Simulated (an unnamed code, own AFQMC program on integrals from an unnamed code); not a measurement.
# CHO (doublet): quantum Monte Carlo beside coupled cluster at distance O1–C2 = 1.026 Å, cc-pVDZ

How near does AFQMC come to the top of the ladder for CHO (doublet)?

Program: unnamed code, Gaussian basis, and an in-house AFQMC program on its integrals; all values are calculated. Level of theory: cc-pVDZ, frozen cores. These are calculated values, not measurements.

The runs, in order: PBE (unrestricted); r2SCAN (unrestricted); PBE0 (unrestricted); B3LYP (unrestricted); wB97M-V (unrestricted); B2PLYP (unrestricted); CCSD(T) on UHF; CCSDT(Q) on UHF; Phaseless AFQMC, CISD trial on UHF; Phaseless AFQMC, single-determinant trial on UHF; Free-projection AFQMC, CISD trial on UHF.

## 1. What is computed

The geometry derives from a PBE0/def2-TZVP stationary point (not a proven minimum). One bond is set to the value named and the two fragments are kept rigid.

3 atoms, charge 0, spin multiplicity 2.

Atoms are counted from 1 here; the program's logs count them from 0.

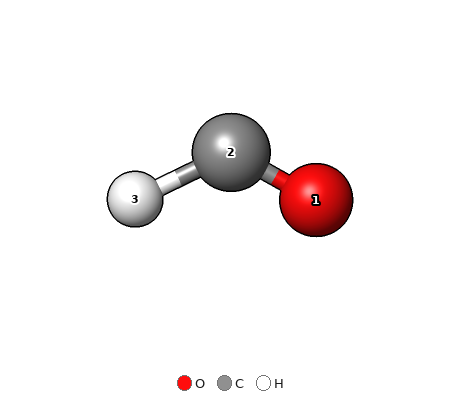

The geometry (oxygen red, carbon grey, hydrogen white); atoms are numbered from 1 in the order of the file.

## 2. PBE (unrestricted)

Input file in.yaml:

```yaml
crystal:
  periodic: [false, false, false]
  atoms:
    - {symbol: O, position_ang: [0.000000, 0.062128, 0.479646]}
    - {symbol: C, position_ang: [0.000000, -0.136890, -0.526867]}
    - {symbol: H, position_ang: [0.000000, 0.645007, -1.335408]}
basis:
  gaussian: {orbitals: cc-pVDZ}
magnetization: {spin_polarized: true, initial_magnetization: 1}
hamiltonian: {xc: {name: PBE}}
output: {orbitals: {seedname: orbitals}}
```

Launch:

```bash
$ dft run in.yaml --threads 1 --pin off --events-out ev --progress --plain --max-ram 1382MiB
```

The log of the run:

```text
Functional definition: PBE
  name "PBE"
  cite "Perdew, Burke & Ernzerhof, Phys. Rev. Lett. 77, 3865 (1996) doi:10.1103/PhysRevLett.77.3865"
  parent pbe
  parameter kappa = 0.804
  parameter beta = 0.06672455060314922
  exchange = pbe_x(kappa = kappa, mu = beta*pi^2/3)
  correlation = pbe_c(beta = beta)
373 factors; their error is unknown
mean field evaluation 1: about -3090.1511 eV, gradient 2.7e1 eV
mean field evaluation 2: about -3085.8560 eV, gradient 4.4e1 eV
mean field evaluation 4: about -3093.0268 eV, gradient 1.1e0 eV
mean field evaluation 8: about -3093.0165 eV, gradient 1.4e-2 eV
mean field -3093.01649786 eV, -113.6662597745 hartree, gradient 1.9e-5 eV, S^2 0.751788; 0 other end points of the search recorded, 0 dependent functions left out
reference -3093.01651546 eV, -113.6662604214 hartree; 8, 7 occupied and 25, 26 virtual orbitals, 373 factors
Total energy: -3093.01651546 eV, -113.6662604214 hartree
```

Run time: 0.21 s. Hardware: 1 thread of AMD EPYC 9R45 (Zen 5), shared host.

From the report: ⟨S²⟩ of the determinant 0.752 (pure doublet: 0.75).

## 3. r2SCAN (unrestricted)

Edit in.yaml of step 2 so:

```diff
@@ -9,3 +9,2 @@
 magnetization: {spin_polarized: true, initial_magnetization: 1}
-hamiltonian: {xc: {name: PBE}}
-output: {orbitals: {seedname: orbitals}}
+hamiltonian: {xc: {name: r2SCAN}}
```

The command is unchanged.

The log of the run:

```text
Functional definition: r2SCAN
  name "r2SCAN"
  cite "Furness, Kaplan, Ning, Perdew & Sun, J. Phys. Chem. Lett. 11, 8208 (2020) doi:10.1021/acs.jpclett.0c02405"
  cite "Furness, Kaplan, Ning, Perdew & Sun, J. Phys. Chem. Lett. 11, 9248 (2020) doi:10.1021/acs.jpclett.0c03077"
  parent r2scan
  parameter k0 = 0.174
  parameter k1 = 0.065
  parameter a1 = 4.9479
  exchange = r2scan_x(k0 = k0, k1 = k1, a1 = a1)
  correlation = r2scan_c
373 factors; their error is unknown
mean field evaluation 1: about -3092.6389 eV, gradient 2.5e1 eV
mean field evaluation 2: about -3090.2749 eV, gradient 3.6e1 eV
mean field evaluation 4: about -3094.9936 eV, gradient 8.2e-1 eV
mean field evaluation 8: about -3094.9825 eV, gradient 1.8e-2 eV
mean field -3094.98249571 eV, -113.7385088629 hartree, gradient 3.2e-5 eV, S^2 0.753604; 0 other end points of the search recorded, 0 dependent functions left out
reference -3094.98250102 eV, -113.7385090579 hartree; 8, 7 occupied and 25, 26 virtual orbitals, 373 factors
Total energy: -3094.98250102 eV, -113.7385090579 hartree
```

Run time: 0.42 s. Hardware: 1 thread of AMD EPYC 9R45 (Zen 5), shared host.

From the report: ⟨S²⟩ of the determinant 0.754 (pure doublet: 0.75).

## 4. PBE0 (unrestricted)

Edit in.yaml of step 3 so:

```diff
@@ -9,2 +9,3 @@
 magnetization: {spin_polarized: true, initial_magnetization: 1}
-hamiltonian: {xc: {name: r2SCAN}}
+hamiltonian: {xc: {name: PBE0}}
+output: {orbitals: {seedname: orbitals}}
```

The command is unchanged.

The log of the run:

```text
Functional definition: PBE0
  name "PBE0"
  cite "Adamo & Barone, J. Chem. Phys. 110, 6158 (1999) doi:10.1063/1.478522"
  cite "Perdew, Burke & Ernzerhof, Phys. Rev. Lett. 77, 3865 (1996) doi:10.1103/PhysRevLett.77.3865"
  parent pbe
  parameter a = 0.25
  parameter kappa = 0.804
  parameter beta = 0.06672455060314922
  exchange = (1 - a)*pbe_x(kappa = kappa, mu = beta*pi^2/3) + a*exact_x
  correlation = pbe_c(beta = beta)
303 factors; integrals over basis functions are off by at most 1.2e-3 eV
mean field evaluation 1: about -3091.2899 eV, gradient 2.3e1 eV
mean field evaluation 2: about -3090.1197 eV, gradient 3.0e1 eV
mean field evaluation 4: about -3093.1817 eV, gradient 5.2e-1 eV
mean field evaluation 8: about -3093.1831 eV, gradient 1.3e-2 eV
mean field evaluation 16: about -3093.1831 eV, gradient 3.1e-5 eV
mean field -3093.18312501 eV, -113.6723832093 hartree, gradient 3.1e-5 eV, S^2 0.753105; 0 other end points of the search recorded, 0 dependent functions left out
reference -3093.18313761 eV, -113.6723836724 hartree; 8, 7 occupied and 25, 26 virtual orbitals, 303 factors
Total energy: -3093.18313761 eV, -113.6723836724 hartree
```

Wall time 0.24 s (1 thread of AMD EPYC 9R45 (Zen 5), shared host).

From the report: ⟨S²⟩ of the determinant 0.753 (pure doublet: 0.75).

## 5. B3LYP (unrestricted)

Edit in.yaml of step 4 so:

```diff
@@ -9,3 +9,2 @@
 magnetization: {spin_polarized: true, initial_magnetization: 1}
-hamiltonian: {xc: {name: PBE0}}
-output: {orbitals: {seedname: orbitals}}
+hamiltonian: {xc: {name: B3LYP}}
```

Launched as before.

The log of the run:

```text
Functional definition: B3LYP
  name "B3LYP"
  cite "Stephens, Devlin, Chabalowski & Frisch, J. Phys. Chem. 98, 11623 (1994) doi:10.1021/j100096a001"
  cite "Becke, Phys. Rev. A 38, 3098 (1988) doi:10.1103/PhysRevA.38.3098"
  cite "Lee, Yang & Parr, Phys. Rev. B 37, 785 (1988) doi:10.1103/PhysRevB.37.785"
  cite "Vosko, Wilk & Nusair, Can. J. Phys. 58, 1200 (1980) doi:10.1139/p80-159"
  parameter a0 = 0.2
  parameter ax = 0.72
  parameter ac = 0.81
  exchange = (1 - a0 - ax)*slater_x + ax*b88_x + a0*exact_x
  correlation = (1 - ac)*vwn_rpa_c + ac*lyp_c
303 factors; integrals over basis functions are off by at most 1.2e-3 eV
mean field evaluation 1: about -3094.3397 eV, gradient 2.5e1 eV
mean field evaluation 2: about -3092.2137 eV, gradient 3.6e1 eV
mean field evaluation 4: about -3096.6423 eV, gradient 6.2e-1 eV
mean field evaluation 8: about -3096.6446 eV, gradient 1.1e-2 eV
mean field evaluation 16: about -3096.6446 eV, gradient 2.5e-5 eV
mean field -3096.64456933 eV, -113.7995889417 hartree, gradient 2.5e-5 eV, S^2 0.752611; 0 other end points of the search recorded, 0 dependent functions left out
reference -3096.64469868 eV, -113.7995936953 hartree; 8, 7 occupied and 25, 26 virtual orbitals, 303 factors
Total energy: -3096.64469868 eV, -113.7995936953 hartree
```

Wall time 0.24 s (1 thread of AMD EPYC 9R45 (Zen 5), shared host).

From the report: ⟨S²⟩ of the determinant 0.753 (pure doublet: 0.75).

## 6. wB97M-V (unrestricted)

Edit in.yaml of step 5 so:

```diff
@@ -9,2 +9,3 @@
 magnetization: {spin_polarized: true, initial_magnetization: 1}
-hamiltonian: {xc: {name: B3LYP}}
+hamiltonian: {xc: {name: wB97M-V}}
+output: {orbitals: {seedname: orbitals}}
```

Same command.

The log of the run:

```text
Functional definition: wB97M-V
  name "wB97M-V"
  cite "Mardirossian & Head-Gordon, J. Chem. Phys. 144, 214110 (2016) doi:10.1063/1.4952647"
  cite "Becke, J. Chem. Phys. 107, 8554 (1997) doi:10.1063/1.475007"
  cite "Vydrov & Van Voorhis, J. Chem. Phys. 133, 244103 (2010) doi:10.1063/1.3521275"
  # Of w^i u^j: cxij and so on, Table III.
  parameter omega = 0.3/bohr
  parameter cx = 0.15
  parameter cx01 = 1.007
  parameter cx10 = 0.259
  parameter css00 = 0.443
  parameter css04 = -1.437
  parameter css10 = -4.535
  parameter css20 = -3.390
  parameter css43 = 4.278
  parameter cos00 = 1.000
  parameter cos10 = 1.358
  parameter cos20 = 2.924
  parameter cos21 = -8.812
  parameter cos60 = -1.390
  parameter cos61 = 9.142
  parameter b = 6.0
  parameter c = 0.01
  gx(w, u) = 1 - cx + cx01*u + cx10*w
  gss(w, u) = css00 + css04*u^4 + css10*w + css20*w^2 + css43*w^4*u^3
  gos(w, u) = cos00 + cos10*w + (cos20 + cos21*u)*w^2 + (cos60 + cos61*u)*w^6
  exchange = spin_sum(e_x_unif_sr(omega)*gx(b97_w, b97_u_x)) + cx*exact_x_sr(omega) + exact_x_lr(omega)
  correlation = spin_sum(e_c_pw_mod_same_spin*gss(b97_w, b97_u_same))
      + integral(e_c_pw_mod_opposite_spin*gos(b97_w_opposite, b97_u_opposite)) + vv10(b, c)
303 factors; integrals over basis functions are off by at most 1.2e-3 eV
84 factors; integrals over basis functions are off by at most 9.1e-6 eV
mean field evaluation 1: about -3094.0614 eV, gradient 2.1e1 eV
mean field evaluation 2: about -3093.9693 eV, gradient 2.3e1 eV
mean field evaluation 4: about -3095.6101 eV, gradient 4.8e-1 eV
mean field evaluation 8: about -3095.6129 eV, gradient 1.4e-2 eV
mean field evaluation 16: about -3095.6129 eV, gradient 4.1e-5 eV
mean field -3095.61294182 eV, -113.7616773299 hartree, gradient 4.1e-5 eV, S^2 0.751818; 0 other end points of the search recorded, 0 dependent functions left out
reference -3095.61296076 eV, -113.7616780259 hartree; 8, 7 occupied and 25, 26 virtual orbitals, 303 factors
Total energy: -3095.61296076 eV, -113.7616780259 hartree
```

Wall time 0.72 s (1 thread of AMD EPYC 9R45 (Zen 5), shared host).

From the report: ⟨S²⟩ of the determinant 0.752 (pure doublet: 0.75).

## 7. B2PLYP (unrestricted)

Edit in.yaml of step 6 so:

```diff
@@ -9,3 +9,3 @@
 magnetization: {spin_polarized: true, initial_magnetization: 1}
-hamiltonian: {xc: {name: wB97M-V}}
-output: {orbitals: {seedname: orbitals}}
+hamiltonian: {xc: {name: B2PLYP}}
+correlation: {electrons: outside_noble_gas}
```

The command is unchanged.

The log of the run:

```text
Functional definition: B2PLYP
  name "B2PLYP"
  cite "Grimme, J. Chem. Phys. 124, 034108 (2006) doi:10.1063/1.2148954"
  cite "Becke, Phys. Rev. A 38, 3098 (1988) doi:10.1103/PhysRevA.38.3098"
  cite "Lee, Yang & Parr, Phys. Rev. B 37, 785 (1988) doi:10.1103/PhysRevB.37.785"
  parameter a = 0.53
  parameter c = 0.27
  exchange = (1 - a)*b88_x + a*exact_x
  correlation = (1 - c)*lyp_c + c*(mp2_os + mp2_ss)
303 factors; integrals over basis functions are off by at most 1.2e-3 eV
mean field evaluation 1: about -3089.8720 eV, gradient 2.0e1 eV
mean field evaluation 2: about -3089.8734 eV, gradient 2.0e1 eV
mean field evaluation 4: about -3091.3153 eV, gradient 2.6e0 eV
mean field evaluation 8: about -3091.3457 eV, gradient 5.5e-2 eV
mean field evaluation 16: about -3091.3458 eV, gradient 1.6e-5 eV
mean field -3091.34577892 eV, -113.6048619857 hartree, gradient 5.9e-6 eV, S^2 0.755416; 0 other end points of the search recorded, 0 dependent functions left out
2 core orbitals not correlated: weight in the atoms' cores, before any rotation towards them, 1.000 or more for the frozen orbitals, at most 0.000 for the correlated occupied ones
reference -3091.34585886 eV, -113.6048649235 hartree; 6, 5 occupied and 25, 26 virtual orbitals, 303 factors
second order -9.15112031 eV of doubles, -0.00000000 eV of singles
Total energy: -3093.81666134 eV, -113.6956652400 hartree
```

Run time: 0.27 s. Hardware: 1 thread of AMD EPYC 9R45 (Zen 5), shared host.

From the report: ⟨S²⟩ of the determinant 0.755 (pure doublet: 0.75).

## 8. CCSD(T) on UHF

Edit in.yaml of step 7 so:

```diff
@@ -9,3 +9,2 @@
 magnetization: {spin_polarized: true, initial_magnetization: 1}
-hamiltonian: {xc: {name: B2PLYP}}
-correlation: {electrons: outside_noble_gas}
+correlation: {method: ccsd_t, electrons: outside_noble_gas, hamiltonian_folder: ham}
```

Same command.

The log of the run:

```text
Functional definition: HF
  name "HF"
  cite "Fock, Z. Phys. 61, 126 (1930) doi:10.1007/BF01340294"
  parent pbe
  exchange = exact_x
  correlation = 0
303 factors; integrals over basis functions are off by at most 1.2e-3 eV
mean field evaluation 1: about -3079.3879 eV, gradient 1.7e1 eV
mean field evaluation 2: about -3079.3921 eV, gradient 1.7e1 eV
mean field evaluation 4: about -3080.5952 eV, gradient 1.9e0 eV
mean field evaluation 8: about -3080.6285 eV, gradient 5.1e-3 eV
mean field evaluation 16: about -3080.6220 eV, gradient 2.3e-1 eV
mean field evaluation 32: about -3077.6571 eV, gradient 3.2e-3 eV
mean field -3080.62845543 eV, -113.2110076123 hartree, gradient 5.0e-6 eV, S^2 0.760837; 1 other end points of the search recorded, 0 dependent functions left out
determinant -3080.62845543 eV, -113.2110076123 hartree, with singles and doubles -3088.51086967 eV, -113.5006809925 hartree
determinant -3077.65707841 eV, -113.1018115208 hartree, with singles and doubles -3085.73241078 eV, -113.3985745118 hartree
2 core orbitals not correlated: weight in the atoms' cores, before any rotation towards them, 1.000 or more for the frozen orbitals, at most 0.000 for the correlated occupied ones
reference -3080.62845543 eV, -113.2110076123 hartree; 6, 5 occupied and 25, 26 virtual orbitals, 303 factors
second order -7.49314617 eV of doubles, -0.00000000 eV of singles
cycle   1  -7.88250418 eV  change   -9.0e-5 eV  update   4.8e-4
cycle   2  -7.88263930 eV  change   -1.4e-4 eV  update   3.2e-4
cycle   3  -7.88249676 eV  change    1.4e-4 eV  update   8.7e-5
cycle   4  -7.88251905 eV  change   -2.2e-5 eV  update   3.1e-5
cycle   5  -7.88256921 eV  change   -5.0e-5 eV  update   7.8e-6
cycle   6  -7.88257311 eV  change   -3.9e-6 eV  update   3.1e-6
perturbative correction -0.21074693 eV, -0.0077448069 hartree
Total energy: -3088.72177547 eV, -113.5084316379 hartree
```

Wall time 0.48 s (1 thread of AMD EPYC 9R45 (Zen 5), shared host).

From the report: ⟨S²⟩ of the determinant 0.761 (pure doublet: 0.75); correlation -8.0933 eV; T1 0.015; largest double amplitude 0.07.

This run also writes the integrals to the folder ham.

(Continued in part 2 of 2.)
